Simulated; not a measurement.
# Charge state +1 of Mo_C in C (Fd-3m), part 2 of 2

How does the lattice of C (Fd-3m) respond to Mo_C at charge +1, and which states lie at the filling edge? The model is a cell of 128 host atoms with 1 C taken out and 1 Mo put in.

Plane-wave PAW DFT, PBEsol; relaxation and single points of a defect supercell at fixed charge in a uniform background.

So far: The structure; Relaxing the atoms, PBEsol.

**2. Relaxing the atoms, PBEsol (continued)**

Level of this step: plane-wave PAW DFT, PBEsol; relaxation of all atoms of a defect supercell at fixed charge in a uniform background; PAW set soft_1.

Step by step (22 of 45):

```tsv
step	energy less that of the first step (eV)	largest force component (eV/Å)
1	0.0000	19.8394
3	-21.2565	2.2742
5	-21.1760	2.7091
7	-21.6685	0.5549
9	-21.7022	0.2743
11	-21.7146	0.3292
14	-21.6962	0.7359
16	-21.7240	0.0302
18	-21.7241	0.0022
20	-21.7241	0.0012
22	-21.7241	0.0052
24	-21.7230	0.1395
26	-21.7241	0.0162
28	-21.7241	0.0181
30	-21.7242	0.0218
32	-21.7242	0.0261
35	-21.7243	0.0184
37	-21.7248	0.0596
39	-21.7250	0.0367
41	-21.7251	0.0178
43	-21.7253	0.0400
45	-21.7254	0.0172
```

Relaxation steps 5, 7, 14, 24, 34, 38 were tried and not accepted.

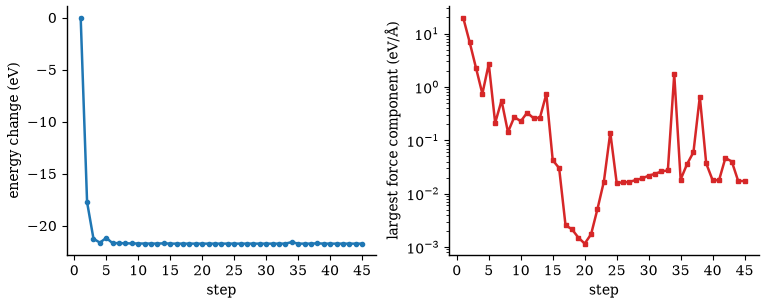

Energy and largest force along the relaxation.

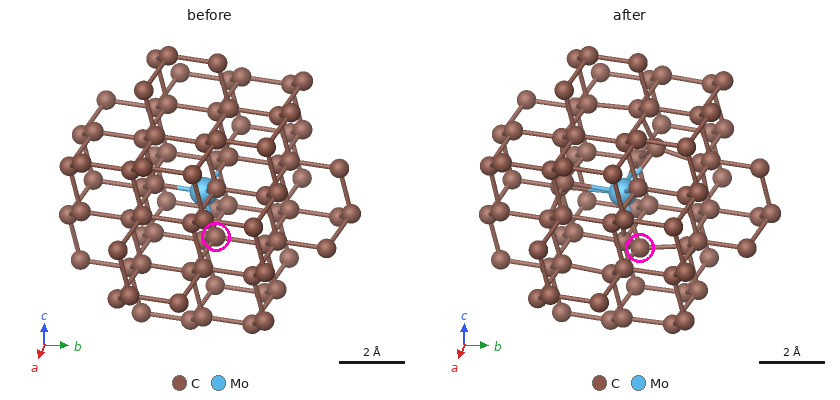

Before and after: the atoms that start within 5 Å of the centre. C84, which moves most, is ringed if it is among them.

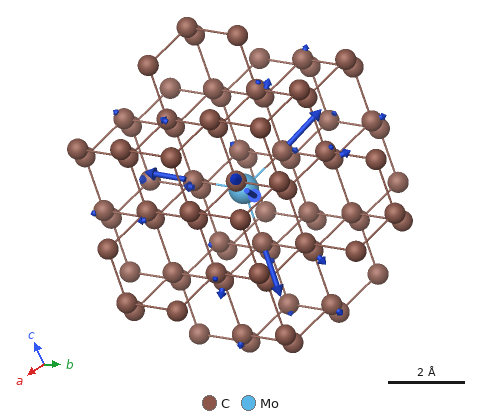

Displacements in the relaxation from the typed sites near the centre, exaggerated; the longest in the cell stands for 0.38 Å.

The atoms that moved most (Å, from the sites as typed, ahead of the random displacement):

```tsv
atom	dx	dy	dz	length
C84	-0.169	-0.173	0.287	0.375
C54	0.289	-0.170	-0.166	0.374
C78	-0.183	0.229	-0.183	0.345
Mo85	-0.175	-0.225	-0.175	0.335
C86	0.073	0.058	0.071	0.117
C77	-0.058	0.047	-0.058	0.094
C61	0.074	-0.051	0.001	0.090
C91	0.001	-0.051	0.072	0.089
```

The largest force component ends at 0.0172 eV/Å, within the tolerance of 0.02 eV/Å. The energy fell by 21.73 eV, counted from the randomly displaced start.

Neighbours of Mo85 at the end:

```tsv
atom	distance (Å)
C54	1.816
C84	1.817
C78	1.846
C86	1.988
C53	2.277
C83	2.281
C77	2.363
C91	2.588
C61	2.589
C115	2.620
C55	2.621
C79	2.636
C109	2.636
C52	2.637
```

**3. Single point**

The relaxed structure is kept and the sampling changed to a 2×2×2 shifted mesh. This run also reports how far each state near the gap is spread, and the spin density at the nuclei.

The sampling is now a 2×2×2 shifted mesh.

The input, qp1_M1.point/input.yaml:

```yaml
crystal:
  checkpoint: "../qp1_M1.relax.run"
  host: checkpoint
total_charge: 1
basis:
  ecutwfc: 420
  xc_grid: 2
hamiltonian:
  xc: pbesol
  pseudopotentials: { kind: paw, paw: { folder: soft_1 }, xc_functional: pbe }
kpoints:
  mp_grid: { grid: [2, 2, 2], shift: [0.5, 0.5, 0.5] }
magnetization:
  spin_polarized: true
  initial_magnetization: 1
  spin_locking: { lock_magnetization: hard }
scf:
  occupations: { method: fermi_dirac, width: 0.01 }
  max_iter: 100
output:
  forces: true
  eigenvalues: true
  charged_corrections:
    epsilon: 5.87
    static_epsilon: 5.87
    defect_position: [0.5, 0.5, 0.5]
  eigenstates: { localisation: true }
  populations: true
  efg: {}
  band_densities: [{ bands: [v1, v1] }, { bands: [c1, c1] }]
  write_density: true
  write_potential: true
  volumetric_format: npy
  elf: true
checkpoint:
  read: "../qp1_M1.relax.run"
  write: "../qp1_M1.point.run"
  compress: false
  write_wavefunctions: false
  write_every: 100000
```

The run is started by

```sh
$ dft run input.yaml --threads 4 --pin off --max-ram 7536MiB --backend cpu --events-out ev --progress --plain --runs-dir out
```

Numbers of over 12 decimals in the logs are rounded to 6 here.

Output:

```text
[...]
crystal.checkpoint: the structure is that of <dir>, a `relax` run, at its step 45: its result, under pbesol at a charge of 1 e; 128 atoms read, 0 with a starting moment; crystal.structure_sha256 for this input is
Mo: output.efg is read without spin–orbit coupling, which moves field gradients at and beside such atoms by some per cent and up to a factor of two; PAW files take it under magnetization.noncollinear and magnetization.spin_orbit
[...]
Crystal: 128 atoms, lattice volume = 718.100 Å³
Basis set: ecut = 420 eV, 14163 PW (Γ), exchange–correlation on 144×144×144 points (8 copies of the dense FFT grid, shifted against one another)
Bands: 389, of which v1, the nominal top of the filled ones, is band 261 counted from 1 (260 counted from 0)
Symmetry: 1 space group operations
[...]
k-points: 4 of 8 (time reversal used)
[...]
Starting moments: Σ|m| = 1 μB on 128 of 128 sites; this step starts from the density that it was given
[...]
SCF iter   6: F=-36226.333453 eV  HF=-36226.333453 eV  |F-HF|=1.19e-8  |Δ(HF+E_count)|=   1.25e-6  Δρ=2.05e-6 (↑1.92e-6 ↓2.05e-6)  dr2=8.27e-8  dr2_m=7.05e-10  M=1.000 μB ∫|m|=1.121 μB  ethr=1.92e-11  ⟨swp⟩=12.0  Hψ=20608  notcnv=0
SCF 1 converged in 6 iterations: F = -36226.333453 eV  dr2 = 8.27e-8
[...]
SCF converged after 6 iterations
Stability checked in part: among states of this total moment the steps that led to this state did not find it unstable. No probe was made; neither looks for a lower state of another moment (fixed_total_moment; see scf.lower_state_search)
Magnetization: 1.0000 μB (261.0000 up, 260.0000 down)
Absolute magnetization: 1.1224 μB (∫|ρ↑−ρ↓|, with the PAW one-centre terms)
[...]
Per-site moments (μB) at R_I (Å): [(8.21034731535491e-6, 0.634007), (-3.1409614347594935e-5, 0.633822), (6.6491509818734e-5, 0.633050), [... 125 left out ...]
Free energy (F): -36226.333453 eV
[...]
Internal energy: -36226.333452 eV  (E = F + TS)
E sigma→0 (E₀):  -36226.333453 eV
Entropy (-TS):   -0.000000 eV (-0.000 meV/atom)
Fermi energy:    14.783444 (↑ 14.783444, ↓ 14.419129) eV
[...]
--- Forces (eV/Å), atoms counted from 1 ---
  atom   1  C      0.03258427     0.03479322     0.03372130
  atom   2  C     -0.03608676    -0.03620508    -0.03447912
  [... 50 atoms left out ...]
  atom  53  C      0.09572081    -0.01232194    -0.01189147
  atom  54  C     -0.24273929     0.12130132     0.06937674
  [... 23 atoms left out ...]
  atom  78  C      0.08553960    -0.24743429     0.09130169
  [... 4 atoms left out ...]
  atom  83  C     -0.01157179    -0.00921934     0.09897065
  atom  84  C      0.07837632     0.13712545    -0.25415878
  atom  85  Mo    -0.03359315    -0.06371007    -0.02983420
  atom  86  C     -0.02477860    -0.01721626    -0.02446400
  atom  87  C      0.03478418     0.03858775     0.01526355
  [... 5 atoms left out ...]
  atom  93  C      0.04244452     0.01331001     0.04393318
  [... 23 atoms left out ...]
  atom 117  C      0.01432426     0.03729858     0.03473774
  [... 11 atoms left out ...]
  max |Σ_I F_I| component: 1.16e-4 eV/Å
--- PAW observables at the nuclei: V_zz in 10²¹ V/m², potentials from the cell's mean, atoms counted from 1 ---
  [... 104 lines on atoms farther from the defect left out ...]
  atom  53  C  V_zz =    +0.827301   η = 0.0939   by run symmetry: allowed
            electrostatic potential = -418.684042 V   contact ρ = 860.068965 e/Å³   contact ρ_s (e/Å³): all electrons +0.062344, valence +0.067036
  atom  54  C  V_zz =    -2.987556   η = 0.7806   by run symmetry: allowed
[...]
atom  78  C  V_zz =    -2.687978   η = 0.3185   by run symmetry: allowed
[...]
atom  83  C  V_zz =    +0.777775   η = 0.1467   by run symmetry: allowed
[...]
atom  84  C  V_zz =    -2.969224   η = 0.7494   by run symmetry: allowed
[...]
atom  85  Mo V_zz =   -12.854074   η = 0.1676   by run symmetry: allowed
[...]
atom  86  C  V_zz =    -2.543269   η = 0.1511   by run symmetry: allowed
[...]
atom  87  C  V_zz =    +0.152936   η = 0.2689   by run symmetry: allowed
[...]
atom  93  C  V_zz =    -0.252256   η = 0.5861   by run symmetry: allowed
[...]
atom 117  C  V_zz =    +0.183171   η = 0.2276   by run symmetry: allowed
[...]
--- Charged-cell corrections in eV (Makov–Payne, q = +1.000 e, ε = 5.870) ---
[...]
E_corr1          = +0.395605  (monopole, q²α_M/2εL)
[...]
--- Band table (eV; the first three rows and the last of 8) ---
[...]
[... further k-points left out ...]
--- Löwdin populations: 128 sites ---
  site symbol       q [e]    m [muB]
     0      C      3.9822     0.0000
     1      C      3.9825    -0.0001
  [... 50 atoms left out ...]
    52      C      3.9958     0.0090
    53      C      4.0596    -0.0140
  [... 23 atoms left out ...]
    77      C      4.0812    -0.0021
  [... 4 atoms left out ...]
    82      C      3.9964     0.0111
    83      C      4.0608    -0.0132
    84     Mo     13.1108     0.8477
    85      C      4.1831    -0.0139
    86      C      3.9774     0.0067
  [... 5 atoms left out ...]
    92      C      3.9839     0.0248
  [... 23 atoms left out ...]
   116      C      3.9774     0.0056
  [... 11 atoms left out ...]
  spilling = 0.003257 (of n_electrons = 521.000000)
--- Band densities, each state counted as filled ---
  window                                       electrons  max residual (eV)  cut levels
  bands: [v1, v1]                    1.000000 + 1.000000             4.2e-4           0
  bands: [c1, c1]                    1.000000 + 1.000000             4.9e-4           0
```

Wall time 3.4 min (4 threads of Arm Neoverse V2, shared host); peak memory 5.6 GiB; 13 min of CPU time.

Under PBEsol at a 2×2×2 shifted mesh the largest force component on this structure is 0.25 eV/Å, so it isn't at rest in these settings.

States next to the filling edge at the first k-point, on the run's own zero (eigenstates.tsv). The participation number counts the atoms that a state is spread over, of 128; bands count from 0.

```tsv
spin	band	energy (eV)	occupation	participation	largest share on	share
down	254	12.745	1.00	44.5	C86	0.09
down	255	12.791	1.00	45.4	Mo85	0.11
down	256	12.841	1.00	32.1	C78	0.11
down	257	13.185	1.00	98.7	C86	0.04
down	258	13.633	1.00	119.2	Mo85	0.03
down	259	13.643	1.00	119.6	Mo85	0.03
down	260	15.210	0.00	3.1	Mo85	0.56
down	261	15.591	0.00	2.9	Mo85	0.58
down	262	17.780	0.00	16.1	Mo85	0.18
down	263	17.933	0.00	26.5	Mo85	0.13
down	264	18.011	0.00	22.5	Mo85	0.15
up	255	12.743	1.00	60.3	Mo85	0.09
up	256	12.775	1.00	35.9	C86	0.10
up	257	13.165	1.00	112.0	C86	0.03
up	258	13.615	1.00	118.5	Mo85	0.03
up	259	13.629	1.00	119.8	Mo85	0.02
up	260	14.650	1.00	3.0	Mo85	0.57
up	261	14.921	0.00	3.1	Mo85	0.55
up	262	17.700	0.00	14.8	Mo85	0.19
up	263	17.844	0.00	23.5	Mo85	0.15
up	264	17.918	0.00	22.0	Mo85	0.15
up	265	18.364	0.00	106.3	C77	0.02
```

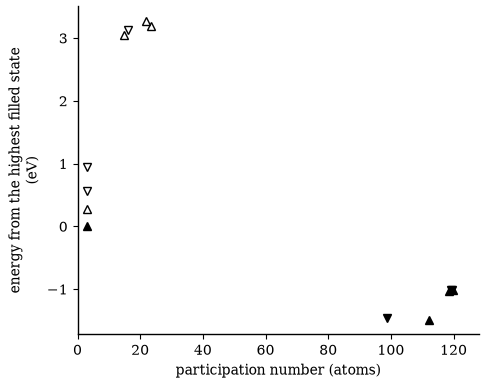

States next to the filling edge at the first k-point: energy against spread. Filled marks are occupied, open marks empty; triangles up and down are the spins.

Under PBEsol at the first k-point of a 2×2×2 shifted mesh, the highest filled state is spin up, spread over 3 of 128 atoms, and the lowest empty one, 0.27 eV above it, is spin up, spread over 3 of 128 atoms.

Löwdin populations of the atoms near the centre, and their excess over far atoms of the same element, which can also hold differences between inequivalent host sites (the log counts sites from 0):

```tsv
atom	distance from the centre (Å)	electrons	excess
Mo85	0.33	13.111	-
C86	1.66	4.183	0.201
C78	1.88	4.081	0.099
C54	1.90	4.060	0.077
C84	1.90	4.061	0.078
C117	2.52	3.977	-0.005
C87	2.53	3.977	-0.005
C93	2.53	3.984	0.001
```

The largest moments in the atoms' spheres: Mo85 0.39, C77 0.02, C93 0.02, C70 0.01, C54 -0.01, C84 -0.01 μB.

Contact couplings A = (2/3) μ0 ge μB gN μN ρs / (2S h), for each element's most abundant magnetic isotope:

```tsv
atom	isotope	distance from the centre (Å)	contact spin density (e/Å³)	A (MHz)
C77	13C	2.59	0.383	63.8
Mo85	95Mo	0.33	-1.12	48.7
C93	13C	2.53	0.239	39.8
C52	13C	2.94	0.146	24.4
C70	13C	3.93	0.123	20.6
C86	13C	1.66	-0.0796	-13.3
C83	13C	2.55	0.0775	12.9
C87	13C	2.53	0.0679	11.3
C109	13C	2.58	0.0674	11.2
C115	13C	2.60	0.0650	10.8
```

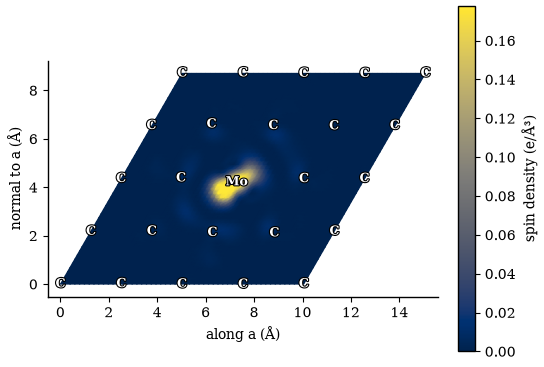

Spin density in the ac plane at fractional y = 0.500, through the centre, with atoms of C and Mo within 0.45 Å of it.

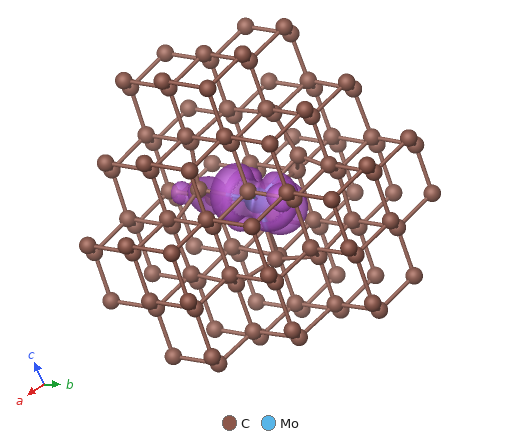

Surface of spin density = 0.022 e/Å³, which holds about 70 % of the integral of its size. Atoms within 5.5 Å of the centre are drawn.

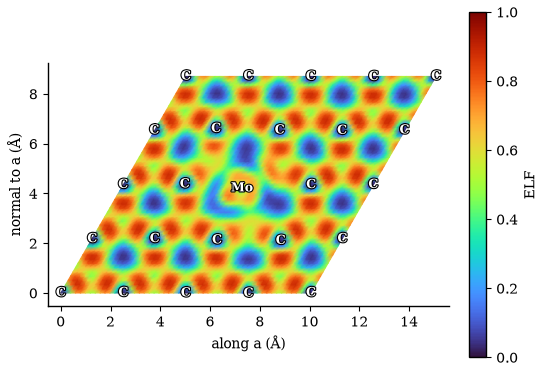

ELF in the ac plane at fractional y = 0.500, through the centre, with atoms of C and Mo within 0.45 Å of it. It is the smooth field of the valence electrons, not physical close to the nuclei.

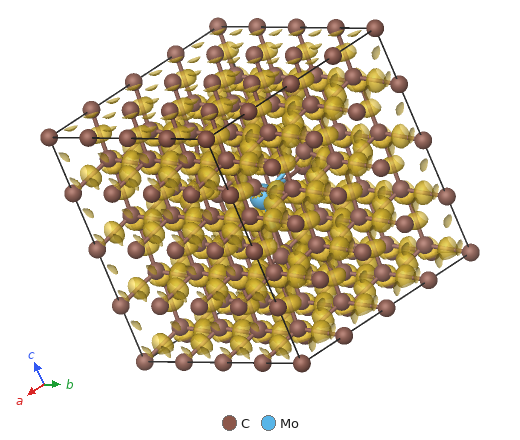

Surface of ELF = 0.85. Bonds to atoms that aren't drawn are left out.

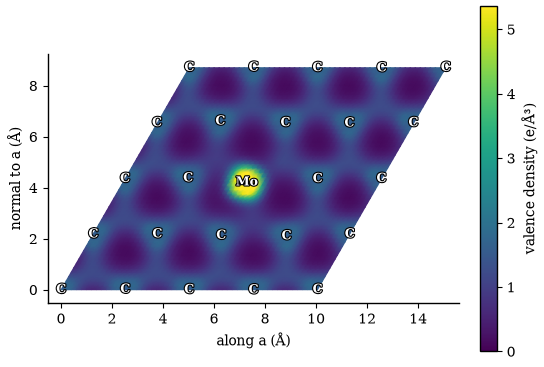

Valence density in the ac plane at fractional y = 0.500, through the centre, with atoms of C and Mo within 0.45 Å of it. It is the smooth field of the valence electrons, not physical close to the nuclei.

**4. What came out**

| Property | Result |
| --- | --- |
| charge | +1 |
| total moment | 1.00 μB, locked in the input |
| energy gained in the first finished relaxation of this state as set up | 21.73 eV, from the randomly displaced start |
| largest displacement from the ideal sites | 0.38 Å |
| neighbours of Mo85 | C 1.82, C 1.82, C 1.85, C 1.99, C 2.28, C 2.28 Å |
| correction by place-levels, image charge and alignment (PBEsol) | 0.73 eV |
| move of Mo85 off its site | 0.33 Å |
| highest filled state at the first k-point | spin up, spread over 3 of 128 atoms |
| lowest empty state at the first k-point | 0.27 eV above it, spin up, spread over 3 of 128 atoms |

What this shows: At charge +1 the cell relaxes by 21.73 eV from its start (a figure that depends in part on that start) in its first finished relaxation; after the last one (PBEsol) atoms stand up to 0.38 Å from the ideal sites; at the first k-point the highest filled state is spread over 3 of 128 atoms and the lowest empty one lies 0.27 eV above it. place-levels (PBEsol) holds charge +1 at 1 μB, and puts (+1/0) at 0.33 eV above the valence top, with a gap of 4.02 eV. The energy fell by 21.725 eV from the randomly displaced start; against the sites as typed, C84 ends farthest off, by 0.38 Å. Against a neutral run at the same places, place-levels reads the difference in charge as narrow (0.91 Å where it is widest against the cell, wide from 1.42 Å); the carrier so read can be that of either run. Limits: PBEsol makes the gap too small and tends to spread out bound carriers; force components of up to 0.25 eV/Å remain in a run at the final settings.

[Logs are printed without paths, hosts, clocks, repeated set-up lines and the standing remarks that a program may print on its own settings, such as how far it seeks lower states.]

[Hosts, paths, dates, database ids (printed as entryN), source tags and the programs' standing remarks are cut or masked in the printed files.]

[A defect's name tells the site on which it was built; relaxed atoms can leave that site.]

[For some hosts the program warned that the k-mesh of the response run may be too coarse for force constants and the static dielectric constant; such warnings are not shown here.]
